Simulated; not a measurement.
# Na4Be3Sb: a trial structure relaxed, part 3 of 3

Where does this trial cell of Na4Be3Sb go when cell and atoms are let free?

DFT PBE, scalar-relativistic, plane waves, PAW. Earlier steps stand in the parts before.

## (4) Relaxation on the finer mesh

The end of the coarse run is made exact in the group found at a tolerance of 0.06 Å and reduced to its primitive cell.

input.yaml

```yaml
crystal:
  lattice:
    - [4.390739746, 2.5349947743, 2.4835837912]
    - [-4.390739746, 2.5349947743, 2.4835837912]
    - [0.0, -5.0699895486, 2.4835837912]
  atoms:
    - { symbol: Na, position: [0.7102077816, 0.7102077816, 0.7102077816] }
    - { symbol: Na, position: [0.1497145862, 0.4175615326, 0.6204336457] }
    - { symbol: Na, position: [0.6204336457, 0.1497145862, 0.4175615326] }
    - { symbol: Na, position: [0.4175615326, 0.6204336457, 0.1497145862] }
    - { symbol: Be, position: [0.9803927299, 0.7290579363, 0.2973250394] }
    - { symbol: Be, position: [0.2973250394, 0.9803927299, 0.7290579363] }
    - { symbol: Be, position: [0.7290579363, 0.2973250394, 0.9803927299] }
    - { symbol: Sb, position: [0.0953057982, 0.0953057982, 0.0953057982] }
basis:
  ecutwfc: 420
kpoints:
  mp_grid: { grid: [6, 6, 6] }
hamiltonian:
  xc: pbe
scf:
  occupations: { method: gaussian, width: 0.1 }
output:
  forces: true
  stress: true
  eigenvalues: true
  write_density: true
  write_potential: true
  elf: true
  volumetric_format: npy
relax:
  adjacent_minimum: "off"
  f_tol: 0.01
  max_steps: 80
  cell: { stress_tol: 0.05 }
```

Started as:

```bash
> dft run input.yaml --threads 1 --pin off --max-ram 2560MiB --backend cpu --events-out ev --progress --plain --runs-dir out
```

The log of the run:

```text
Warning: RAYON_NUM_THREADS=1 ignored (pool sized by the plan → 1); use --threads N
Engine: dft, x86_64-unknown-linux-gnu
Pseudopotentials: kind: paw
Pseudopotential: Na, paw, valence charge 9, recommended cutoff 420 eV (normal), Na.paw
Pseudopotential: Be, paw, valence charge 2, recommended cutoff 420 eV (normal), Be.paw
Pseudopotential: Sb, paw, valence charge 15, recommended cutoff 420 eV (normal), Sb.paw
Functional definition: PBE
  parameter kappa = 0.804
  parameter beta = 0.06672455060314922
  exchange = pbe_x(kappa = kappa, mu = beta*pi^2/3)
  correlation = pbe_c(beta = beta)
Crystal: 8 atoms, lattice volume = 165.861 Å³
Basis set: ecut = 420 eV, 3255 PW (Γ), exchange–correlation on 80×80×80 points (8 copies of the dense FFT grid, shifted against one another)
Bands: 37, of which v1, the nominal top of the filled ones, is band 29 counted from 1 (28 counted from 0)
Symmetry: 3 space group operations
Space group: R3 (ITA 146), of the structure as read, at distance tolerance 5.5e-5 Å
k-points: 40 of 216 (time reversal used)
Non-local potential: Na, projectors of the file, l = 0: 3, l = 1: 2, l = 2: 1
Non-local potential: Be, projectors of the file, l = 0: 2, l = 1: 2, l = 2: 1
Non-local potential: Sb, projectors of the file, l = 0: 2, l = 1: 2, l = 2: 2, l = 3: 2
PAW form: soft (Blöchl's): semilocal exchange-correlation on the pseudo side does not see the compensation charge
PAW one-centre angular grid: Na, 110 points (default); XC on 64 Gauss nodes
PAW one-centre angular grid: Be, 110 points (default); XC on 64 Gauss nodes
PAW one-centre angular grid: Sb, 590 points (default); XC on 64 Gauss nodes
Initial density: superposition of atomic densities (neutral atoms: chi_scale 0, normalization atom), corrected by the library's trained network
Initial wavefunctions: pseudopotential atomic-orbital guess
Functional: x = pbe(κ = 0.804, μ = 0.2195149727645171), c = pbe(β = 0.06672455060314922)
SCF iter   1: F=—  HF=-12704.805224 eV  |F-HF|=—  |Δ(HF+E_count)|=         —  Δρ=1.99e-3  dr2=1.27e-2  ethr=1.77e-3  ⟨swp⟩=10.1  Hψ=7360  notcnv=0
preconditioner: auto → Kerker (q_TF=auto, 2.283 Å⁻¹)  [metal: Δε(μ)=0.015 eV  Ē_g=6.111 eV  σ=0.100 eV  W_gap=0.08  n_scr=24 (ndim 8)  ℏωp=11.2 eV  f_vac=0.000  D(μ)=4.37/eV (n_scr^D=24)]
SCF iter   2: F=—  HF=-12704.804381 eV  |F-HF|=—  |Δ(HF+E_count)|=   8.43e-4  Δρ=1.33e-3  dr2=6.14e-3  ethr=2.23e-5  ⟨swp⟩=1.9  Hψ=1888  notcnv=0
SCF iter   3: F=—  HF=-12704.803737 eV  |F-HF|=—  |Δ(HF+E_count)|=   6.44e-4  Δρ=3.99e-4  dr2=5.89e-4  ethr=1.08e-5  ⟨swp⟩=2.0  Hψ=1675  notcnv=0
SCF iter   4: F=—  HF=-12704.803595 eV  |F-HF|=—  |Δ(HF+E_count)|=   1.42e-4  Δρ=2.11e-4  dr2=1.63e-4  ethr=1.03e-6  ⟨swp⟩=2.2  Hψ=1777  notcnv=0
SCF iter   5: F=—  HF=-12704.803576 eV  |F-HF|=—  |Δ(HF+E_count)|=   1.92e-5  Δρ=6.61e-5  dr2=1.71e-5  ethr=2.86e-7  ⟨swp⟩=2.0  Hψ=1614  notcnv=0
SCF iter   6: F=—  HF=-12704.803492 eV  |F-HF|=—  |Δ(HF+E_count)|=   8.35e-5  Δρ=2.64e-5  dr2=2.16e-6  ethr=3.00e-8  ⟨swp⟩=3.0  Hψ=2352  notcnv=0
SCF iter   7: F=—  HF=-12704.803492 eV  |F-HF|=—  |Δ(HF+E_count)|=   3.21e-7  Δρ=1.19e-5  dr2=4.28e-7  ethr=3.79e-9  ⟨swp⟩=2.0  Hψ=2142  notcnv=0
SCF iter   8: F=-12704.803492 eV  HF=-12704.803492 eV  |F-HF|=1.24e-8  |Δ(HF+E_count)|=   1.12e-7  Δρ=2.99e-6  dr2=2.99e-8  ethr=1.75e-10  ⟨swp⟩=14.1  Hψ=9932  notcnv=0
SCF 1 converged in 8 iterations: F = -12704.803492 eV  dr2 = 2.99e-8
relax step   1: F+E_penalty+E_count = -12704.80349188 eV  Δ(F+E_penalty+E_count) = +0.000e0 eV  max|allowed force component| = 3.521e-2 eV/Å  Δτ_max = 0.0000 Å  P = -0.210 GPa  Ω = 165.861 Å³  (8 SCF iters, dr2 threshold 1.00e-7 eV, accepted)
Crystal: 8 atoms, lattice volume = 164.796 Å³
Basis set: ecut = 420 eV, 3243 PW (Γ), exchange–correlation on 80×80×80 points (8 copies of the dense FFT grid, shifted against one another)
Initial density: handed on by an earlier stage of this run
Initial wavefunctions: those handed on with the density
iter 1 solved again at ethr=5.05e-6 eV; its pass at ethr=3.10e-3 eV (dr2=2.88e-3 eV) is discarded
SCF iter   1: F=—  HF=-12704.807034 eV  |F-HF|=—  |Δ(HF+E_count)|=         —  Δρ=1.18e-3  dr2=3.19e-3  ethr=5.05e-6  ⟨swp⟩=2.8  Hψ=7476  notcnv=0
preconditioner: auto → Kerker (q_TF=auto, 2.286 Å⁻¹)  [metal: Δε(μ)=0.010 eV  Ē_g=6.144 eV  σ=0.100 eV  W_gap=0.06  n_scr=24 (ndim 8)  ℏωp=11.2 eV  f_vac=0.000  D(μ)=4.32/eV (n_scr^D=24)]
SCF iter   2: F=—  HF=-12704.806387 eV  |F-HF|=—  |Δ(HF+E_count)|=   6.47e-4  Δρ=6.29e-4  dr2=1.03e-3  ethr=5.05e-6  ⟨swp⟩=2.0  Hψ=1620  notcnv=0
SCF iter   3: F=—  HF=-12704.806104 eV  |F-HF|=—  |Δ(HF+E_count)|=   2.83e-4  Δρ=9.66e-5  dr2=5.51e-5  ethr=1.81e-6  ⟨swp⟩=2.0  Hψ=2382  notcnv=0
SCF iter   4: F=—  HF=-12704.806082 eV  |F-HF|=—  |Δ(HF+E_count)|=   2.20e-5  Δρ=3.98e-5  dr2=6.85e-6  ethr=9.67e-8  ⟨swp⟩=2.1  Hψ=1752  notcnv=0
SCF iter   5: F=—  HF=-12704.806081 eV  |F-HF|=—  |Δ(HF+E_count)|=   1.65e-6  Δρ=1.48e-5  dr2=4.10e-7  ethr=1.20e-8  ⟨swp⟩=2.1  Hψ=2362  notcnv=0
SCF iter   6: F=-12704.806080 eV  HF=-12704.806080 eV  |F-HF|=4.28e-8  |Δ(HF+E_count)|=   4.24e-8  Δρ=6.13e-6  dr2=6.77e-8  ethr=3.96e-10  ⟨swp⟩=10.0  Hψ=9191  notcnv=0
SCF 2 converged in 6 iterations: F = -12704.806080 eV  dr2 = 6.77e-8
relax step   2: F+E_penalty+E_count = -12704.80608042 eV  Δ(F+E_penalty+E_count) = -2.589e-3 eV  max|allowed force component| = 2.815e-2 eV/Å  Δτ_max = 0.0211 Å  P = +0.038 GPa  Ω = 164.796 Å³  energy of the carried Pulay correction = +8.484e-5 eV  (6 SCF iters, dr2 threshold 2.26e-7 eV, accepted)
Crystal: 8 atoms, lattice volume = 164.730 Å³
iter 1 solved again at ethr=6.74e-7 eV; its pass at ethr=3.10e-3 eV (dr2=3.84e-4 eV) is discarded
SCF iter   1: F=—  HF=-12704.807374 eV  |F-HF|=—  |Δ(HF+E_count)|=         —  Δρ=5.55e-4  dr2=4.04e-4  ethr=6.74e-7  ⟨swp⟩=3.0  Hψ=7734  notcnv=0
preconditioner: auto → Kerker (q_TF=auto, 2.286 Å⁻¹)  [metal: Δε(μ)=0.007 eV  Ē_g=6.146 eV  σ=0.100 eV  W_gap=0.04  n_scr=24 (ndim 8)  ℏωp=11.2 eV  f_vac=0.000  D(μ)=4.37/eV (n_scr^D=24)]
SCF iter   2: F=—  HF=-12704.807296 eV  |F-HF|=—  |Δ(HF+E_count)|=   7.89e-5  Δρ=3.18e-4  dr2=1.57e-4  ethr=6.74e-7  ⟨swp⟩=1.0  Hψ=1480  notcnv=0
SCF iter   3: F=—  HF=-12704.807248 eV  |F-HF|=—  |Δ(HF+E_count)|=   4.76e-5  Δρ=3.87e-5  dr2=3.07e-6  ethr=2.75e-7  ⟨swp⟩=2.0  Hψ=2265  notcnv=0
SCF iter   4: F=—  HF=-12704.807241 eV  |F-HF|=—  |Δ(HF+E_count)|=   6.87e-6  Δρ=9.71e-6  dr2=2.73e-7  ethr=5.39e-9  ⟨swp⟩=2.0  Hψ=1696  notcnv=0
SCF iter   5: F=-12704.807241 eV  HF=-12704.807241 eV  |F-HF|=2.11e-10  |Δ(HF+E_count)|=   3.04e-8  Δρ=3.94e-6  dr2=4.00e-8  ethr=8.69e-11  ⟨swp⟩=9.9  Hψ=9345  notcnv=0
SCF 3 converged in 5 iterations: F = -12704.807241 eV  dr2 = 4.00e-8
relax step   3: F+E_penalty+E_count = -12704.80724097 eV  Δ(F+E_penalty+E_count) = -1.161e-3 eV  max|allowed force component| = 1.584e-2 eV/Å  Δτ_max = 0.0149 Å  P = +0.038 GPa  Ω = 164.730 Å³  energy of the carried Pulay correction = +9.009e-5 eV  (5 SCF iters, dr2 threshold 4.95e-8 eV, accepted)
[... 11 lines left out ...]
relax step   4: F+E_penalty+E_count = -12704.80864078 eV  Δ(F+E_penalty+E_count) = -1.400e-3 eV  max|allowed force component| = 1.817e-2 eV/Å  Δτ_max = 0.0224 Å  P = +0.018 GPa  Ω = 164.850 Å³  energy of the carried Pulay correction = +8.048e-5 eV  (7 SCF iters, dr2 threshold 1.57e-8 eV, accepted)
[... 13 lines left out ...]
relax step   5: F+E_penalty+E_count = -12704.80773324 eV  Δ(F+E_penalty+E_count) = +9.075e-4 eV  max|allowed force component| = 1.088e-1 eV/Å  Δτ_max = 0.1955 Å  P = +0.023 GPa  Ω = 165.889 Å³  energy of the carried Pulay correction = -2.244e-6 eV  (8 SCF iters, dr2 threshold 2.06e-8 eV, rejected (line search))
[... 14 lines left out ...]
relax step   6: F+E_penalty+E_count = -12704.81531502 eV  Δ(F+E_penalty+E_count) = -6.674e-3 eV  max|allowed force component| = 4.014e-2 eV/Å  Δτ_max = 0.0704 Å  P = -0.041 GPa  Ω = 165.582 Å³  energy of the carried Pulay correction = +2.219e-5 eV  (10 SCF iters, accepted)
[... 11 lines left out ...]
relax step   7: F+E_penalty+E_count = -12704.82001871 eV  Δ(F+E_penalty+E_count) = -4.704e-3 eV  max|allowed force component| = 5.321e-2 eV/Å  Δτ_max = 0.0964 Å  P = +0.042 GPa  Ω = 166.258 Å³  energy of the carried Pulay correction = -3.149e-5 eV  (7 SCF iters, dr2 threshold 1.10e-7 eV, accepted)
[... 10 lines left out ...]
relax step   8: F+E_penalty+E_count = -12704.82330032 eV  Δ(F+E_penalty+E_count) = -3.282e-3 eV  max|allowed force component| = 8.602e-3 eV/Å  Δτ_max = 0.0393 Å  P = -0.003 GPa  Ω = 167.247 Å³  energy of the carried Pulay correction = -1.095e-4 eV  (6 SCF iters, dr2 threshold 1.77e-7 eV, accepted)
Initial wavefunctions: pseudopotential atomic-orbital guess (no wavefunctions were taken with the density)
iter 1 solved again at ethr=4.55e-6 eV; its pass at ethr=3.10e-3 eV (dr2=2.59e-3 eV) is discarded
SCF iter   1: F=—  HF=-12704.822050 eV  |F-HF|=—  |Δ(HF+E_count)|=         —  Δρ=2.58e-4  dr2=2.49e-6  ethr=4.55e-6  ⟨swp⟩=2.4  Hψ=10238  notcnv=0
eigensolver tolerance schedule: the retry pair's looser diagonalisation over-reported the residual by 1039.94 of it (diagonalisation noise at an unbounded share of the residual, at the tolerance the schedule requests for it); recorded, not acted on — ethr = c·dr2/N_el stays at c = 1.0e-1
preconditioner: auto → Kerker (q_TF=auto, 2.280 Å⁻¹)  [metal: Δε(μ)=0.059 eV  Ē_g=6.157 eV  σ=0.100 eV  W_gap=0.30  n_scr=24 (ndim 8)  ℏωp=11.1 eV  f_vac=0.000  D(μ)=3.73/eV (n_scr^D=24)]
SCF iter   2: F=—  HF=-12704.823072 eV  |F-HF|=—  |Δ(HF+E_count)|=   1.02e-3  Δρ=1.31e-4  dr2=6.60e-7  ethr=4.37e-9  ⟨swp⟩=3.0  Hψ=2367  notcnv=0
SCF iter   3: F=—  HF=-12704.823409 eV  |F-HF|=—  |Δ(HF+E_count)|=   3.37e-4  Δρ=4.25e-6  dr2=3.24e-8  ethr=1.16e-9  ⟨swp⟩=2.0  Hψ=2636  notcnv=0
SCF iter   4: F=—  HF=-12704.823409 eV  |F-HF|=—  |Δ(HF+E_count)|=   1.99e-7  Δρ=1.80e-6  dr2=1.58e-8  ethr=5.68e-11  ⟨swp⟩=1.6  Hψ=1516  notcnv=0
SCF iter   5: F=—  HF=-12704.823409 eV  |F-HF|=—  |Δ(HF+E_count)|=  4.29e-10  Δρ=6.04e-7  dr2=1.10e-9  ethr=2.78e-11  ⟨swp⟩=2.0  Hψ=1725  notcnv=0
SCF iter   6: F=—  HF=-12704.823409 eV  |F-HF|=—  |Δ(HF+E_count)|=  1.06e-10  Δρ=3.17e-7  dr2=2.11e-10  ethr=1.93e-12  ⟨swp⟩=2.0  Hψ=2626  notcnv=0
SCF iter   7: F=-12704.823409 eV  HF=-12704.823409 eV  |F-HF|=1.27e-11  |Δ(HF+E_count)|=  2.73e-11  Δρ=8.02e-8  dr2=2.64e-11  ethr=1.00e-12  ⟨swp⟩=6.9  Hψ=6190  notcnv=0
SCF 9 converged in 7 iterations: F = -12704.823409 eV  dr2 = 2.64e-11
relax step   9: F+E_penalty+E_count = -12704.82340921 eV  Δ(F+E_penalty+E_count) = -1.089e-4 eV  max|allowed force component| = 8.593e-3 eV/Å  Δτ_max = 0.0000 Å  P = -0.003 GPa  Ω = 167.247 Å³  stress off target by 5.42e-3 GPa  SCF on the basis re-selected at this cell (its energy is not comparable with the rows above)  (7 SCF iters)
basis re-selected at this cell: Δ(F+E_penalty+E_count) = -1.089e-4 eV, ΔP = +0.001 GPa vs the last step (what re-selecting the basis moved, of the pressure what is left beyond the Pulay correction that the steps carried, after the strain that the cell walked since its last selection, with what the two solves' SCF thresholds leave and, on support functions, any second-order correction that the steps lacked; it is no measure of the basis error at this ecutwfc). This SCF's stress stands 5.42e-3 GPa from its target on what of the cell is left free (relax.cell.stress_tol is 5.00e-2 GPa) and its largest allowed force component is 8.59e-3 eV/Å (relax.f_tol is 1.00e-2 eV/Å): within both
SCF converged after 7 iterations
Free energy (F): -12704.823409 eV
Harris-Foulkes:  -12704.823409 eV  (|F-HF|=1.27e-11)
Internal energy: -12704.804769 eV  (E = F + TS)
E sigma→0 (E₀):  -12704.814089 eV
Entropy (-TS):   -0.018640 eV (-2.330 meV/atom)
Fermi energy:    4.739913 eV
--- Per-component energies (eV) ---
  E_band       = -1077.776975
  E_kinetic    = 738.990093
  E_local      = -7382.144445  (includes V_loc(G=0)·N_el)
  E_nonlocal   = 838.850872
  E_hartree    = 2868.524918
  E_xc         = -347.355287
  E_vxc        = -350.972608  (∫ρ·V_xc dr)
  E_paw        = -5807.336236  (= ΣΔE_a)
  E_vpaw       = -659.550611  (= ΣTr[D̂ρ^β])
  E_aug_tail   = -0.000140  (compensation charges beyond the density's cutoff)
  E_ewald      = -3614.334544
  E_smearing   = -0.018640  (= −TS)
  E_closure    = -0.000000  (closes the sum)
  Σ components = -12704.823409   (vs F -12704.823409, Δ=0.00e0)
--- Forces (eV/Å), atoms counted from 1 ---
  atom   1  Na     0.00000000    -0.00000000     0.00096511
  atom   2  Na     0.00267343    -0.00837848    -0.00125588
  atom   3  Na     0.00591927     0.00650450    -0.00125588
  atom   4  Na    -0.00859269     0.00187398    -0.00125588
  atom   5  Be    -0.00077036     0.00213702     0.00129814
  atom   6  Be    -0.00146553    -0.00173567     0.00129814
  atom   7  Be     0.00223590    -0.00040136     0.00129814
  atom   8  Sb    -0.00000000     0.00000000    -0.00109300
  max |Σ_I F_I| component: 1.11e-6 eV/Å
--- Stress (GPa, compression-positive) ---
       -0.005419       0.000000      -0.000000
       -0.000000      -0.005419      -0.000000
       -0.000000      -0.000000       0.002511
  P = ⅓ Tr σ = -0.0028 GPa (-0.028 kbar)
--- Band table (eV; the first three rows and the last of 40) ---
  k-point 0: bands = ["-47.9774", "-47.9639", "-47.9639", "-47.7892", "-23.9011", "-23.9011", "-23.8992", "-23.8813", "-23.8813", "-19.9974", "-19.9974", "-19.9319", "-19.8819", "-19.8819", "-19.8676", "-19.8464", "-19.8464", "-19.8447", "-19.7316", "-19.7027", "-19.7027", "-4.8968", "0.9786", "1.4985", "1.4985", "2.5987", "3.4350", "3.4350", "4.8013", "4.8013", "5.9025", "6.8698", "6.8698", "7.3243", "8.1888", "9.7845", "9.7845"]
  k-point 1: bands = ["-47.9768", "-47.9667", "-47.9616", "-47.7892", "-23.9011", "-23.9011", "-23.8992", "-23.8813", "-23.8813", "-20.0103", "-19.9812", "-19.9334", "-19.8840", "-19.8798", "-19.8691", "-19.8486", "-19.8455", "-19.8434", "-19.7318", "-19.7034", "-19.7023", "-4.8636", "0.5720", "1.3677", "1.7569", "2.5830", "3.4239", "3.8361", "4.4646", "5.1094", "6.2306", "6.5120", "7.2341", "7.7697", "8.1478", "8.6484", "9.6844"]
  k-point 2: bands = ["-47.9752", "-47.9697", "-47.9601", "-47.7892", "-23.9011", "-23.9011", "-23.8993", "-23.8814", "-23.8813", "-20.0185", "-19.9643", "-19.9383", "-19.8861", "-19.8776", "-19.8716", "-19.8501", "-19.8454", "-19.8426", "-19.7320", "-19.7042", "-19.7023", "-4.7937", "0.0372", "1.3552", "1.9110", "2.3965", "3.4767", "4.3130", "4.5388", "5.6256", "6.2894", "6.6589", "7.1686", "7.6116", "8.5449", "8.8725", "9.0331"]
  k-point 39: bands = ["-47.9724", "-47.9724", "-47.9601", "-47.7893", "-23.9010", "-23.9010", "-23.8993", "-23.8812", "-23.8812", "-20.0238", "-19.9430", "-19.9430", "-19.8967", "-19.8737", "-19.8737", "-19.8464", "-19.8458", "-19.8458", "-19.7326", "-19.7050", "-19.7050", "-4.5961", "0.2148", "0.2148", "1.8489", "2.4210", "2.4210", "4.2010", "5.2409", "6.3679", "6.3679", "6.9133", "7.8148", "9.1521", "9.2398", "9.2398", "10.2736"]
--- Relaxed structure (8 steps of the walk, 7 accepted, 1 SCFs on fresh bases) ---
  F+E_penalty+E_count = -12704.82340921 eV   max|allowed force component| = 8.593e-3 eV/Å   (the final SCF, on the basis selected at the relaxed cell)
  cell:  # Å, volume = 167.2467 Å³
    - [4.472309228403074, 2.5820889369177626, 2.413811110485945]
    - [-4.472309228403074, 2.5820889369177626, 2.413811110485945]
    - [-3.717669138072485e-18, -5.164177873835525, 2.413811110485945]
  atoms:
    - { symbol: Na, position: [0.6911468565295662, 0.6911468565295662, 0.6911468565295662] }
    - { symbol: Na, position: [0.12238913458188833, 0.42494963070069136, 0.5963004052874514] }
    - { symbol: Na, position: [0.5963004052874514, 0.12238913458188838, 0.4249496307006913] }
    - { symbol: Na, position: [0.42494963070069136, 0.5963004052874514, 0.12238913458188844] }
    - { symbol: Be, position: [1.0096097898642045, 0.7541075225652443, 0.3143301247077881] }
    - { symbol: Be, position: [0.31433012470778804, 1.0096097898642045, 0.7541075225652444] }
    - { symbol: Be, position: [0.7541075225652442, 0.3143301247077879, 1.0096097898642042] }
    - { symbol: Sb, position: [0.08716558566316562, 0.08716558566316562, 0.08716558566316562] }
```

It took 2.6 min on 1 thread of Intel Xeon at 2.80GHz (Skylake/Cascade Lake), shared host; peak memory 0.57 GiB.

Relaxation path:

```
step  energy from step 1 (eV/cell)  largest force component (eV/Å)  pressure (GPa)  volume (Å³)
   1                        0.0000                          0.0352           -0.21       165.86
   2                       -0.0026                          0.0281            0.04       164.80
   3                       -0.0037                          0.0158            0.04       164.73
   4                       -0.0051                          0.0182            0.02       164.85
   5                       -0.0042                          0.1088            0.02       165.89
   6                       -0.0118                          0.0401           -0.04       165.58
   7                       -0.0165                          0.0532            0.04       166.26
   8                       -0.0198                          0.0086            0.00       167.25
   9                       -0.0199                          0.0086            0.00       167.25
```

Step 1 is the start. Step 9 repeats the geometry before it on a plane-wave basis chosen anew for that cell, so its energy need not be comparable with the rows above. Step 5 was tried and not accepted.

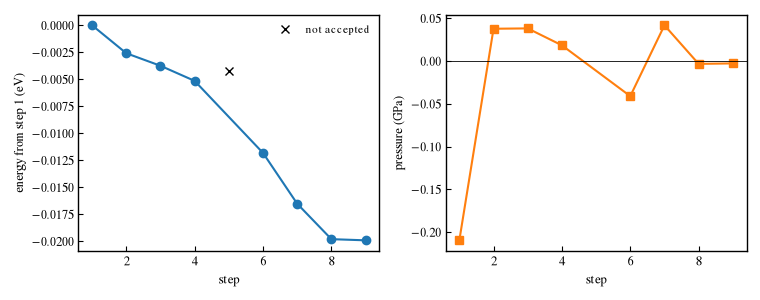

Energy and pressure along the relaxation.

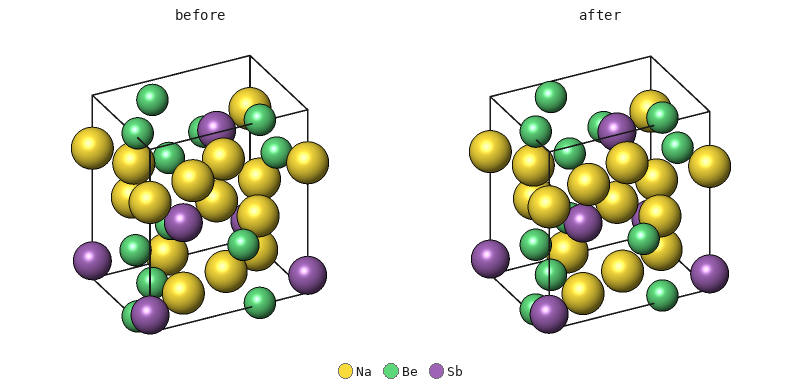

Before and after, at one scale.

Lengths and angles in the start's conventional setting:

|  | before | after | change |
| --- | --- | --- | --- |
| a (Å) | 8.781 | 8.945 | +1.9 % |
| b (Å) | 8.781 | 8.945 | +1.9 % |
| c (Å) | 7.451 | 7.241 | -2.8 % |
| volume (Å³/atom) | 20.73 | 20.91 | +0.8 % |
| shortest distance (Å) | 2.595 | 2.547 | -1.8 % |
| space group (0.01 Å) | R3 | R3 | same |

Forces and stress were held to the start's 3 operations: a distortion of lower symmetry was not tested.

The maps below are laid out on this run's own conventional cell (a, b, c = 8.945, 8.945, 7.241 Å).

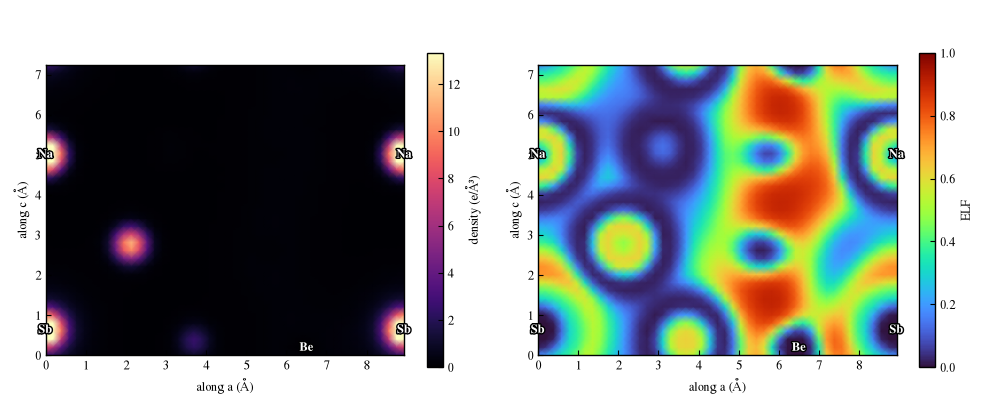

Density (left) and ELF (right) in a lattice plane of the grid's cell (edges 8.94 and 7.24 Å, at 0.000 of the third edge), which holds Na and Be and Sb. Only atoms in the plane are labelled; the density scale stops at 13.33 e/Å³. Both are smooth fields of the valence electrons: close to the nuclei they are not physical.

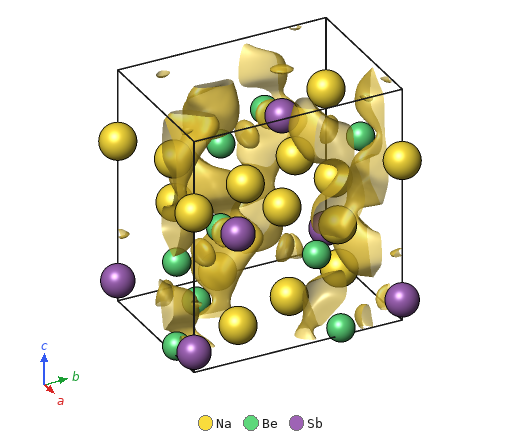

Surface of ELF = 0.72, drawn in one cell.

Outside the cores ELF peaks at 0.90 on the Be–Be line, 1.3 Å from Be; 0.78 on the Be–Sb line, 1.0 Å from Be; 0.73 beside Sb, off the lines to its neighbours, 1.6 Å from Sb.

## (5) Results

The summary covers parts 1 to 3. Changes of volume or cell count from the first structure of part 1.

| quantity | value |
| --- | --- |
| symmetry at the end (tolerance 0.05 Å) | space group R3 (No. 146) |
| conventional cell | a = 8.945 Å, b = 8.945 Å, c = 7.241 Å, α = 90.00°, β = 90.00°, γ = 120.00° |
| volume | 20.91 Å³/atom |
| energy over the elements | +0.45 eV/atom |
| gap on the mesh | none (metal) |

The space group R3 (No. 146) is kept, and the volume per atom grows by 33.4 % from the first guess. The formation energy is positive, so the separate elements lie lower. No finished test with a distortion of lower symmetry is shown, so the end may be a saddle point. Spin-orbit coupling is left out for Sb.
